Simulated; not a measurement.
# Pt: a relaxation

Aim: relax the cell and atoms of Pt.

This is Pt in the hcp structure; at room conditions it is fcc.

Computed with an electronic-structure code (DFT PBEsol, scalar-relativistic, plane waves, PAW, unless a step's input says otherwise).

1 further run of the same task is left out (it didn't finish).

## Step 1: The structure to begin with

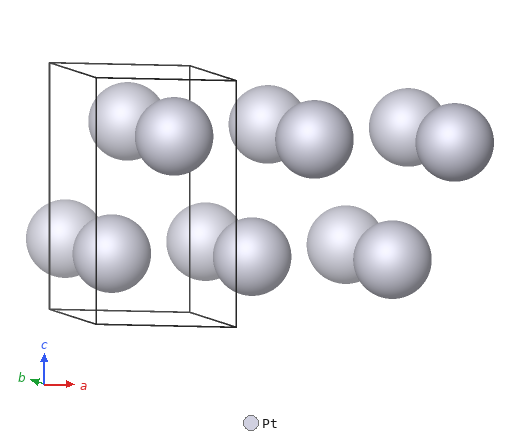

Start, viewed slightly off an axis; platinum light grey. 3×2×1 cells are drawn.

Coordinates:

```
Pt
1.0
     2.76067    0.00000    0.00000
    -1.38033    2.39081    0.00000
     0.00000    0.00000    4.79213
Pt
2
Direct
  0.66667 0.33333 0.75000
  0.33333 0.66667 0.25000
```

The structure comes from the Materials Project (structure only).

## Step 2: A first look at the start

The input, input.yaml:

```yaml
crystal:
  lattice:
    - [2.7606656158, 0.0, 0.0]
    - [-1.3803328079, 2.3908065546, 0.0]
    - [0.0, 0.0, 4.792134]
  atoms:
    - { symbol: Pt, position: [0.66666667, 0.33333333, 0.75] }
    - { symbol: Pt, position: [0.33333333, 0.66666667, 0.25] }
basis:
  ecutwfc: 420
kpoints:
  mp_grid: { grid: [6, 6, 4] }
hamiltonian:
  xc: pbesol
scf:
  occupations: { method: gaussian, width: 0.1 }
output:
  forces: true
  stress: true
  eigenvalues: true
```

Started as:

```console
dft run input.yaml --threads 1 --pin off --max-ram 2560MiB --backend cpu --events-out ev --progress --plain --runs-dir out
```

Log, shortened:

```text
Warning: RAYON_NUM_THREADS=1 ignored (pool sized by the plan → 1); use --threads N
[...]
Pseudopotentials: kind: paw
Pseudopotential: Pt, paw, valence charge 18, recommended cutoff 420 eV (normal), Pt.paw
Functional definition: PBEsol
[...]
Crystal: 2 atoms, lattice volume = 31.629 Å³
Basis set: ecut = 420 eV, 623 PW (Γ), exchange–correlation on 40×40×72 points (8 copies of the dense FFT grid, shifted against one another)
Bands: 22, of which v1, the nominal top of the filled ones, is band 18 counted from 1 (17 counted from 0)
Symmetry: 24 space group operations
Space group: P63/mmc (ITA 194), of the structure as read, at distance tolerance 3.2e-5 Å
k-points: 21 of 144
[...]
SCF iter   1: F=—  HF=-24767.550304 eV  |F-HF|=—  |Δ(HF+E_count)|=         —  Δρ=9.93e-3  dr2=2.18e-2  ethr=1.77e-3  ⟨swp⟩=4.9  Hψ=1775  notcnv=0
[...]
SCF iter   6: F=-24767.545752 eV  HF=-24767.545752 eV  |F-HF|=3.68e-9  |Δ(HF+E_count)|=   2.30e-8  Δρ=6.45e-6  dr2=1.11e-8  ethr=2.78e-10  ⟨swp⟩=4.5  Hψ=1597  notcnv=0
[...]
SCF converged after 6 iterations
Free energy (F): -24767.545752 eV
[...]
E sigma→0 (E₀):  -24767.533633 eV
Entropy (-TS):   -0.024237 eV (-12.119 meV/atom)
Fermi energy:    21.709554 eV
[...]
--- Forces (eV/Å), atoms counted from 1 ---
  atom   1  Pt     0.00000000     0.00000000    -0.00000000
  atom   2  Pt     0.00000000    -0.00000000     0.00000000
[...]
--- Stress (GPa, compression-positive) ---
      -10.666495       0.000000      -0.000000
        0.000000     -10.666495      -0.000000
       -0.000000      -0.000000     -13.237290
  P = ⅓ Tr σ = -11.5234 GPa (-115.234 kbar)
--- Band table (eV; the first three rows and the last of 21) ---
  k-point 0: bands = ["-76.6094", "-76.5904", "-30.8903", "-30.6300", "-30.6300", "-30.5901", "-30.5901", "-30.5625", "12.0011", "14.6763", "17.7735", "18.3605", "18.3605", "18.7274", "18.7274", "19.9371", "19.9371", "20.9411", "21.5215", "21.5215", "26.3659", "36.8253"]
[...]
```

Run time: 1.4 s. Hardware: 1 thread of Arm Neoverse N1, shared host; peak memory 0.26 GiB.

From the probe: pressure -11.5 GPa, largest force 0.00 eV/Å, gap on this mesh none (metal). Stress or forces are large, so a loose relaxation on a coarse mesh comes first.

## Step 3: A loose first relaxation

Edit input.yaml of step 2 so:

```diff
@@ -11,3 +11,3 @@
 kpoints:
-  mp_grid: { grid: [6, 6, 4] }
+  mp_grid: { grid: [12, 12, 4] }
 hamiltonian:
@@ -20 +20,6 @@
   eigenvalues: true
+relax:
+  adjacent_minimum: "off"
+  f_tol: 0.05
+  max_steps: 80
+  cell: { stress_tol: 0.5 }
```

Started as:

```console
dft run input.yaml --threads 1 --pin off --max-ram 2560MiB --backend cpu --events-out ev --progress --plain --runs-dir out
```

Log:

```text
Warning: RAYON_NUM_THREADS=1 ignored (pool sized by the plan → 1); use --threads N
Engine: dft, aarch64-unknown-linux-gnu
[... 3 set-up lines as earlier in the session ...]
  exchange = pbesol_x
  correlation = pbesol_c
Crystal: 2 atoms, lattice volume = 31.629 Å³
Basis set: ecut = 420 eV, 623 PW (Γ), exchange–correlation on 40×40×72 points (8 copies of the dense FFT grid, shifted against one another)
Bands: 22, of which v1, the nominal top of the filled ones, is band 18 counted from 1 (17 counted from 0)
[... 2 set-up lines as earlier in the session ...]
k-points: 57 of 576
Non-local potential: Pt, projectors of the file, l = 0: 3, l = 1: 2, l = 2: 2, l = 3: 1
PAW form: soft (Blöchl's): semilocal exchange-correlation on the pseudo side does not see the compensation charge
PAW frozen core: Pt, regenerated for the run's functional, and the local potential with it (the file was generated under x = pbe(κ = 0.804, μ = 0.2195149727645171), c = pbe(β = 0.06672455060314922))
PAW one-centre angular grid: Pt, 590 points (default); XC on 64 Gauss nodes
Initial density: superposition of atomic densities (neutral atoms: chi_scale 0, normalization atom), corrected by the library's trained network
Initial wavefunctions: pseudopotential atomic-orbital guess
Functional: x = pbesol(κ = 0.804, μ = 0.12345679012345678), c = pbesol(β = 0.046)
SCF iter   1: F=—  HF=-24767.446450 eV  |F-HF|=—  |Δ(HF+E_count)|=         —  Δρ=1.01e-2  dr2=1.95e-2  ethr=1.77e-3  ⟨swp⟩=4.9  Hψ=4807  notcnv=0
preconditioner: auto → Kerker (q_TF=auto, 2.788 Å⁻¹)  [metal: Δε(μ)=0.014 eV  Ē_g=8.939 eV  σ=0.100 eV  W_gap=0.08  n_scr=10 (ndim 8)  ℏωp=29.5 eV  f_vac=0.000  D(μ)=6.36/eV (n_scr^D=134)]
SCF iter   2: F=—  HF=-24767.443993 eV  |F-HF|=—  |Δ(HF+E_count)|=   2.46e-3  Δρ=4.83e-3  dr2=4.66e-3  ethr=5.42e-5  ⟨swp⟩=2.2  Hψ=2082  notcnv=0
SCF iter   3: F=—  HF=-24767.442984 eV  |F-HF|=—  |Δ(HF+E_count)|=   1.01e-3  Δρ=7.43e-4  dr2=9.83e-5  ethr=1.30e-5  ⟨swp⟩=2.0  Hψ=1744  notcnv=0
SCF iter   4: F=—  HF=-24767.442989 eV  |F-HF|=—  |Δ(HF+E_count)|=   4.95e-6  Δρ=1.28e-4  dr2=4.53e-6  ethr=2.73e-7  ⟨swp⟩=1.9  Hψ=1835  notcnv=0
SCF iter   5: F=—  HF=-24767.442989 eV  |F-HF|=—  |Δ(HF+E_count)|=   1.63e-7  Δρ=3.21e-5  dr2=2.09e-7  ethr=1.26e-8  ⟨swp⟩=1.6  Hψ=1817  notcnv=0
SCF iter   6: F=-24767.442989 eV  HF=-24767.442989 eV  |F-HF|=3.35e-9  |Δ(HF+E_count)|=   2.06e-8  Δρ=6.85e-6  dr2=1.12e-8  ethr=2.78e-10  ⟨swp⟩=4.2  Hψ=4279  notcnv=0
SCF 1 converged in 6 iterations: F = -24767.442989 eV  dr2 = 1.12e-8
relax step   1: F+E_penalty+E_count = -24767.44298868 eV  Δ(F+E_penalty+E_count) = +0.000e0 eV  max|allowed force component| = 6.939e-17 eV/Å  Δτ_max = 0.0000 Å  P = -10.491 GPa  Ω = 31.629 Å³  (6 SCF iters, dr2 threshold 1.00e-7 eV, accepted)
Crystal: 2 atoms, lattice volume = 27.960 Å³
Basis set: ecut = 420 eV, 549 PW (Γ), exchange–correlation on 40×40×72 points (8 copies of the dense FFT grid, shifted against one another)
Initial density: handed on by an earlier stage of this run
Initial wavefunctions: those handed on with the density
iter 1 solved again at ethr=3.41e-5 eV; its pass at ethr=3.10e-3 eV (dr2=1.23e-2 eV) is discarded
SCF iter   1: F=—  HF=-24767.301606 eV  |F-HF|=—  |Δ(HF+E_count)|=         —  Δρ=8.80e-3  dr2=1.19e-2  ethr=3.41e-5  ⟨swp⟩=2.6  Hψ=7353  notcnv=0
preconditioner: auto → Kerker (q_TF=auto, 2.846 Å⁻¹)  [metal: Δε(μ)=0.028 eV  Ē_g=10.179 eV  σ=0.100 eV  W_gap=0.16  n_scr=10 (ndim 8)  ℏωp=31.4 eV  f_vac=0.000  D(μ)=5.76/eV (n_scr^D=98)]
SCF iter   2: F=—  HF=-24767.300224 eV  |F-HF|=—  |Δ(HF+E_count)|=   1.38e-3  Δρ=5.17e-3  dr2=3.78e-3  ethr=3.29e-5  ⟨swp⟩=1.0  Hψ=1254  notcnv=0
SCF iter   3: F=—  HF=-24767.299570 eV  |F-HF|=—  |Δ(HF+E_count)|=   6.54e-4  Δρ=5.32e-4  dr2=6.28e-5  ethr=1.05e-5  ⟨swp⟩=2.1  Hψ=1729  notcnv=0
SCF iter   4: F=—  HF=-24767.299567 eV  |F-HF|=—  |Δ(HF+E_count)|=   3.02e-6  Δρ=1.92e-4  dr2=6.41e-6  ethr=1.74e-7  ⟨swp⟩=2.2  Hψ=2044  notcnv=0
iter 5 did not close the SCF: its close was put off for the readings that it lacked (scf_convergence_deferred on its scf_iter line)
SCF iter   5: F=-24767.299567 eV  HF=-24767.299567 eV  |F-HF|=4.39e-8  |Δ(HF+E_count)|=   3.41e-7  Δρ=3.28e-5  dr2=1.96e-7  ethr=1.78e-8  ⟨swp⟩=2.1  Hψ=1790  notcnv=0
SCF iter   6: F=-24767.299567 eV  HF=-24767.299567 eV  |F-HF|=5.52e-9  |Δ(HF+E_count)|=   1.54e-8  Δρ=8.33e-6  dr2=1.43e-8  ethr=5.45e-10  ⟨swp⟩=2.0  Hψ=4645  notcnv=0
SCF 2 converged in 6 iterations: F = -24767.299567 eV  dr2 = 1.43e-8
relax step   2: F+E_penalty+E_count = -24767.29956707 eV  Δ(F+E_penalty+E_count) = +1.434e-1 eV  max|allowed force component| = 7.401e-17 eV/Å  Δτ_max = 0.0000 Å  P = +28.091 GPa  Ω = 27.960 Å³  energy of the carried Pulay correction = +1.375e-3 eV  (6 SCF iters, dr2 threshold 2.00e-7 eV, rejected (line search))
Crystal: 2 atoms, lattice volume = 30.541 Å³
Basis set: ecut = 420 eV, 597 PW (Γ), exchange–correlation on 40×40×72 points (8 copies of the dense FFT grid, shifted against one another)
iter 1 solved again at ethr=1.81e-5 eV; its pass at ethr=3.10e-3 eV (dr2=6.50e-3 eV) is discarded
SCF iter   1: F=—  HF=-24767.487482 eV  |F-HF|=—  |Δ(HF+E_count)|=         —  Δρ=6.24e-3  dr2=6.35e-3  ethr=1.81e-5  ⟨swp⟩=2.7  Hψ=7364  notcnv=0
preconditioner: auto → Kerker (q_TF=auto, 2.804 Å⁻¹)  [metal: Δε(μ)=0.019 eV  Ē_g=9.301 eV  σ=0.100 eV  W_gap=0.11  n_scr=10 (ndim 8)  ℏωp=30.0 eV  f_vac=0.000  D(μ)=6.31/eV (n_scr^D=134)]
SCF iter   2: F=—  HF=-24767.486973 eV  |F-HF|=—  |Δ(HF+E_count)|=   5.09e-4  Δρ=3.71e-3  dr2=2.18e-3  ethr=1.76e-5  ⟨swp⟩=1.0  Hψ=1254  notcnv=0
SCF iter   3: F=—  HF=-24767.486664 eV  |F-HF|=—  |Δ(HF+E_count)|=   3.08e-4  Δρ=3.54e-4  dr2=3.19e-5  ethr=6.04e-6  ⟨swp⟩=1.8  Hψ=1579  notcnv=0
SCF iter   4: F=—  HF=-24767.486657 eV  |F-HF|=—  |Δ(HF+E_count)|=   7.18e-6  Δρ=1.37e-4  dr2=4.21e-6  ethr=8.86e-8  ⟨swp⟩=2.1  Hψ=1816  notcnv=0
SCF iter   5: F=—  HF=-24767.486662 eV  |F-HF|=—  |Δ(HF+E_count)|=   4.80e-6  Δρ=2.85e-5  dr2=1.88e-7  ethr=1.17e-8  ⟨swp⟩=2.0  Hψ=1786  notcnv=0
SCF iter   6: F=—  HF=-24767.486659 eV  |F-HF|=—  |Δ(HF+E_count)|=   2.74e-6  Δρ=5.05e-6  dr2=5.65e-9  ethr=5.22e-10  ⟨swp⟩=2.6  Hψ=2264  notcnv=0
SCF iter   7: F=-24767.486659 eV  HF=-24767.486659 eV  |F-HF|=1.13e-10  |Δ(HF+E_count)|=  2.22e-10  Δρ=9.86e-7  dr2=2.55e-10  ethr=5.56e-12  ⟨swp⟩=4.0  Hψ=4102  notcnv=0
SCF 3 converged in 7 iterations: F = -24767.486659 eV  dr2 = 2.55e-10
relax step   3: F+E_penalty+E_count = -24767.48665916 eV  Δ(F+E_penalty+E_count) = -4.367e-2 eV  max|allowed force component| = 1.850e-16 eV/Å  Δτ_max = 0.0000 Å  P = -1.959 GPa  Ω = 30.541 Å³  energy of the carried Pulay correction = +3.909e-4 eV  (7 SCF iters, accepted)
Crystal: 2 atoms, lattice volume = 30.299 Å³
iter 1 solved again at ethr=1.63e-7 eV; its pass at ethr=3.10e-3 eV (dr2=5.87e-5 eV) is discarded
SCF iter   1: F=—  HF=-24767.488115 eV  |F-HF|=—  |Δ(HF+E_count)|=         —  Δρ=6.01e-4  dr2=6.74e-5  ethr=1.63e-7  ⟨swp⟩=2.9  Hψ=6741  notcnv=0
preconditioner: auto → Kerker (q_TF=auto, 2.808 Å⁻¹)  [metal: Δε(μ)=0.019 eV  Ē_g=9.360 eV  σ=0.100 eV  W_gap=0.11  n_scr=10 (ndim 8)  ℏωp=30.2 eV  f_vac=0.000  D(μ)=6.28/eV (n_scr^D=134)]
SCF iter   2: F=—  HF=-24767.488103 eV  |F-HF|=—  |Δ(HF+E_count)|=   1.12e-5  Δρ=3.50e-4  dr2=2.16e-5  ethr=1.63e-7  ⟨swp⟩=1.0  Hψ=1254  notcnv=0
SCF iter   3: F=—  HF=-24767.488099 eV  |F-HF|=—  |Δ(HF+E_count)|=   4.17e-6  Δρ=3.89e-5  dr2=3.23e-7  ethr=6.01e-8  ⟨swp⟩=2.4  Hψ=1795  notcnv=0
iter 4 did not close the SCF: its close was put off for the readings that it lacked (scf_convergence_deferred on its scf_iter line)
SCF iter   4: F=-24767.488099 eV  HF=-24767.488099 eV  |F-HF|=1.59e-9  |Δ(HF+E_count)|=   2.28e-8  Δρ=1.06e-5  dr2=1.81e-8  ethr=8.99e-10  ⟨swp⟩=2.2  Hψ=2065  notcnv=0
iter 5 did not close the SCF: its close was put off for the readings that it lacked (scf_convergence_deferred on its scf_iter line)
SCF iter   5: F=-24767.488099 eV  HF=-24767.488099 eV  |F-HF|=3.27e-11  |Δ(HF+E_count)|=   3.11e-9  Δρ=1.96e-6  dr2=8.87e-10  ethr=5.03e-11  ⟨swp⟩=1.1  Hψ=1302  notcnv=0
SCF iter   6: F=-24767.488099 eV  HF=-24767.488099 eV  |F-HF|=0.00e0  |Δ(HF+E_count)|=  7.28e-12  Δρ=4.71e-7  dr2=4.69e-11  ethr=2.46e-12  ⟨swp⟩=1.0  Hψ=2749  notcnv=0
SCF 4 converged in 6 iterations: F = -24767.488099 eV  dr2 = 4.69e-11
relax step   4: F+E_penalty+E_count = -24767.48809929 eV  Δ(F+E_penalty+E_count) = -1.440e-3 eV  max|allowed force component| = 5.089e-17 eV/Å  Δτ_max = 0.0000 Å  P = +0.211 GPa  Ω = 30.299 Å³  energy of the carried Pulay correction = +4.792e-4 eV  (6 SCF iters, dr2 threshold 2.00e-7 eV, accepted)
Basis set: ecut = 420 eV, 597 PW (Γ), exchange–correlation on 40×40×64 points (8 copies of the dense FFT grid, shifted against one another)
Initial wavefunctions: pseudopotential atomic-orbital guess (no wavefunctions were taken with the density)
iter 1 solved again at ethr=6.81e-9 eV; its pass at ethr=3.10e-3 eV (dr2=2.45e-6 eV) is discarded
SCF iter   1: F=—  HF=-24767.487588 eV  |F-HF|=—  |Δ(HF+E_count)|=         —  Δρ=1.11e-4  dr2=6.16e-7  ethr=6.81e-9  ⟨swp⟩=4.0  Hψ=8906  notcnv=0
preconditioner: auto → Kerker (q_TF=auto, 2.808 Å⁻¹)  [metal: Δε(μ)=0.018 eV  Ē_g=9.361 eV  σ=0.100 eV  W_gap=0.10  n_scr=10 (ndim 8)  ℏωp=30.2 eV  f_vac=0.000  D(μ)=6.28/eV (n_scr^D=134)]
SCF iter   2: F=—  HF=-24767.487572 eV  |F-HF|=—  |Δ(HF+E_count)|=   1.67e-5  Δρ=5.83e-5  dr2=1.57e-7  ethr=1.71e-9  ⟨swp⟩=1.0  Hψ=1254  notcnv=0
iter 3 did not close the SCF: its close was put off for the readings that it lacked (scf_convergence_deferred on its scf_iter line)
SCF iter   3: F=-24767.487572 eV  HF=-24767.487572 eV  |F-HF|=2.98e-10  |Δ(HF+E_count)|=   2.16e-8  Δρ=2.90e-6  dr2=5.16e-10  ethr=4.37e-10  ⟨swp⟩=3.0  Hψ=2299  notcnv=0
iter 4 did not close the SCF: its close was put off for the readings that it lacked (scf_convergence_deferred on its scf_iter line)
SCF iter   4: F=-24767.487572 eV  HF=-24767.487572 eV  |F-HF|=1.09e-11  |Δ(HF+E_count)|=  3.60e-10  Δρ=3.37e-7  dr2=8.34e-12  ethr=1.43e-12  ⟨swp⟩=2.5  Hψ=2209  notcnv=0
iter 5 did not close the SCF: its close was put off for the readings that it lacked (scf_convergence_deferred on its scf_iter line)
SCF iter   5: F=-24767.487572 eV  HF=-24767.487572 eV  |F-HF|=1.09e-11  |Δ(HF+E_count)|=  2.18e-11  Δρ=5.71e-8  dr2=8.15e-13  ethr=1.00e-12  ⟨swp⟩=1.0  Hψ=1254  notcnv=0
iter 6 did not close the SCF: its close was put off for the readings that it lacked (scf_convergence_deferred on its scf_iter line)
SCF iter   6: F=-24767.487572 eV  HF=-24767.487572 eV  |F-HF|=7.28e-12  |Δ(HF+E_count)|=  1.46e-11  Δρ=7.72e-9  dr2=9.43e-15  ethr=1.00e-12  ⟨swp⟩=1.0  Hψ=1254  notcnv=0
SCF iter   7: F=-24767.487572 eV  HF=-24767.487572 eV  |F-HF|=2.18e-11  |Δ(HF+E_count)|=  2.18e-11  Δρ=1.67e-9  dr2=5.90e-16  ethr=1.00e-12  ⟨swp⟩=1.0  Hψ=2736  notcnv=0
SCF 5 converged in 7 iterations: F = -24767.487572 eV  dr2 = 5.90e-16
relax step   5: F+E_penalty+E_count = -24767.48757167 eV  Δ(F+E_penalty+E_count) = +5.276e-4 eV  max|allowed force component| = 7.864e-17 eV/Å  Δτ_max = 0.0000 Å  P = +0.225 GPa  Ω = 30.299 Å³  stress off target by 2.78e-1 GPa  SCF on the basis re-selected at this cell (its energy is not comparable with the rows above)  (7 SCF iters)
basis re-selected at this cell: Δ(F+E_penalty+E_count) = +5.276e-4 eV, ΔP = +0.014 GPa vs the last step (what re-selecting the basis moved, of the pressure what is left beyond the Pulay correction that the steps carried, after the strain that the cell walked since its last selection, with what the two solves' SCF thresholds leave and, on support functions, any second-order correction that the steps lacked; it is no measure of the basis error at this ecutwfc). The dense FFT grid was sized anew with the basis: this SCF ran on 20×20×32 points, the steps before it on 20×20×36, so part of this shift can come from that change (see relax.cell in the input reference). This SCF's stress stands 2.78e-1 GPa from its target on what of the cell is left free (relax.cell.stress_tol is 5.00e-1 GPa) and its largest allowed force component is 7.86e-17 eV/Å (relax.f_tol is 5.00e-2 eV/Å): within both
SCF converged after 7 iterations
Free energy (F): -24767.487572 eV
Harris-Foulkes:  -24767.487572 eV  (|F-HF|=2.18e-11)
Internal energy: -24767.456162 eV  (E = F + TS)
E sigma→0 (E₀):  -24767.471867 eV
Entropy (-TS):   -0.031410 eV (-15.705 meV/atom)
Fermi energy:    23.047177 eV
--- Per-component energies (eV) ---
  E_band       = -267.670226
  E_kinetic    = 1276.078340
  E_local      = -2944.105488  (includes V_loc(G=0)·N_el)
  E_nonlocal   = 406.061495
  E_hartree    = 1090.662123
  E_xc         = -520.808805
  E_vxc        = -604.991842  (∫ρ·V_xc dr)
  E_paw        = -18632.705157  (= ΣΔE_a)
  E_vpaw       = -582.037353  (= ΣTr[D̂ρ^β])
  E_aug_tail   = 0.000377  (compensation charges beyond the density's cutoff)
  E_ewald      = -5443.213009
  E_core_change = 0.573962  (= ΣΔE_core)
  E_smearing   = -0.031410  (= −TS)
  E_closure    = -0.000000  (closes the sum)
  Σ components = -24767.487572   (vs F -24767.487572, Δ=0.00e0)
--- Forces (eV/Å), atoms counted from 1 ---
  atom   1  Pt    -0.00000000    -0.00000000    -0.00000000
  atom   2  Pt     0.00000000     0.00000000     0.00000000
  max |Σ_I F_I| component: 9.25e-18 eV/Å
--- Stress (GPa, compression-positive) ---
        0.278301       0.000000      -0.000000
        0.000000       0.278301      -0.000000
       -0.000000       0.000000       0.119435
  P = ⅓ Tr σ = 0.2253 GPa (2.253 kbar)
--- Band table (eV; the first three rows and the last of 57) ---
  k-point 0: bands = ["-75.4437", "-75.4195", "-29.7300", "-29.4707", "-29.4707", "-29.4227", "-29.4227", "-29.3362", "12.8289", "15.5487", "18.8517", "19.3891", "19.3891", "19.7922", "19.7922", "21.0955", "21.0955", "22.1043", "22.8269", "22.8269", "28.0465", "37.9963"]
  k-point 1: bands = ["-75.4402", "-75.4230", "-29.6735", "-29.4636", "-29.4636", "-29.4297", "-29.4297", "-29.3951", "13.3729", "15.4433", "18.7262", "19.3309", "19.3309", "19.6382", "19.6382", "20.3250", "21.4849", "21.4849", "22.6997", "22.6997", "30.8485", "37.0780"]
  k-point 2: bands = ["-75.4316", "-75.4316", "-29.5354", "-29.5354", "-29.4467", "-29.4467", "-29.4467", "-29.4467", "14.6445", "14.6445", "18.8082", "18.8082", "19.3921", "19.3921", "19.3921", "19.3921", "22.2087", "22.2087", "22.2087", "22.2087", "35.3096", "35.3096"]
  k-point 56: bands = ["-75.3994", "-75.3994", "-29.7876", "-29.7876", "-29.7527", "-29.7527", "-29.4360", "-29.4360", "17.5940", "17.5940", "18.2266", "18.2266", "19.1346", "19.1346", "20.4863", "20.4863", "22.8712", "22.8712", "29.7765", "29.7765", "29.8504", "29.8504"]
--- Relaxed structure (4 steps of the walk, 3 accepted, 1 SCFs on fresh bases) ---
  F+E_penalty+E_count = -24767.48757167 eV   max|allowed force component| = 7.864e-17 eV/Å   (the final SCF, on the basis selected at the relaxed cell)
  cell:  # Å, volume = 30.2995 Å³
    - [2.725742046497587, 4.034934300605942e-33, -1.1208150835016502e-33]
    - [-1.3628710232487935, 2.360561856430295, -1.3264321364149793e-18]
    - [-2.723812132163891e-33, -2.6587013187359903e-18, 4.7090717748041415]
  atoms:
    - { symbol: Pt, position: [0.6666666666666666, 0.33333333333333326, 0.7499999999999999] }
    - { symbol: Pt, position: [0.33333333333333326, 0.6666666666666665, 0.25] }
```

Run time: 16 s. Hardware: 1 thread of Arm Neoverse N1, shared host; peak memory 0.31 GiB.

Relaxation path:

```csv
step,energy from step 1 (eV/cell),largest force component (eV/Å),pressure (GPa),volume (Å³)
1,0.0000,0.0000,-10.49,31.63
2,0.1434,0.0000,28.09,27.96
3,-0.0437,0.0000,-1.96,30.54
4,-0.0451,0.0000,0.21,30.30
5,-0.0446,0.0000,0.23,30.30
```

Step 1 is the start. Step 5 repeats the geometry before it on a plane-wave basis chosen anew for that cell, so its energy need not be comparable with the rows above. Step 2 was tried and not accepted.

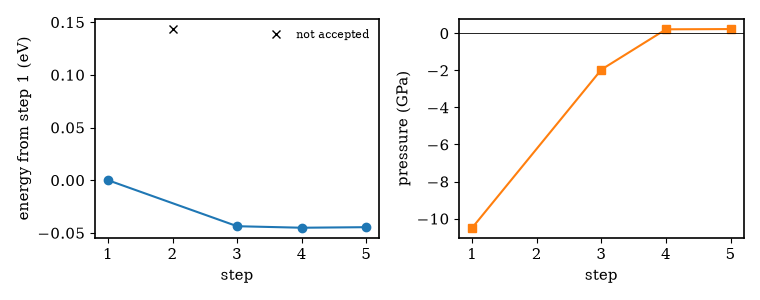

Energy and pressure along the relaxation.

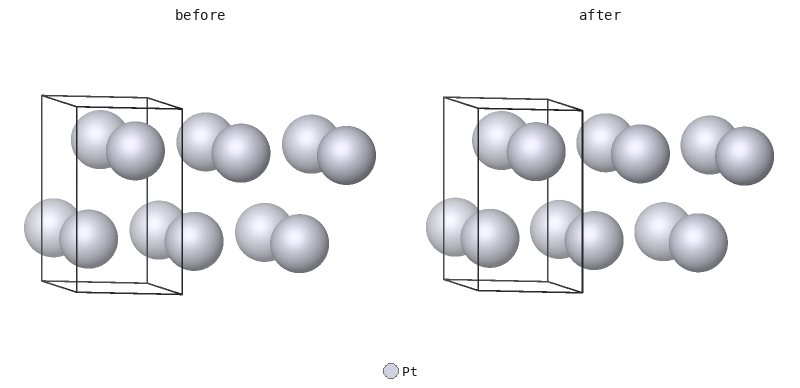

The structure before (left) and after (right) the relaxation, drawn at the same scale.

|  | before | after | change |
| --- | --- | --- | --- |
| a (Å) | 2.761 | 2.726 | -1.3 % |
| b (Å) | 2.761 | 2.726 | -1.3 % |
| c (Å) | 4.792 | 4.709 | -1.7 % |
| volume (Å³/atom) | 15.81 | 15.15 | -4.2 % |
| shortest distance (Å) | 2.761 | 2.726 | -1.3 % |
| space group (0.01 Å) | P6_3/mmc | P6_3/mmc | same |

The run keeps the 24 symmetry operations of the start, so it could not have lowered the symmetry.

(Part 1 of 2 ends here.)
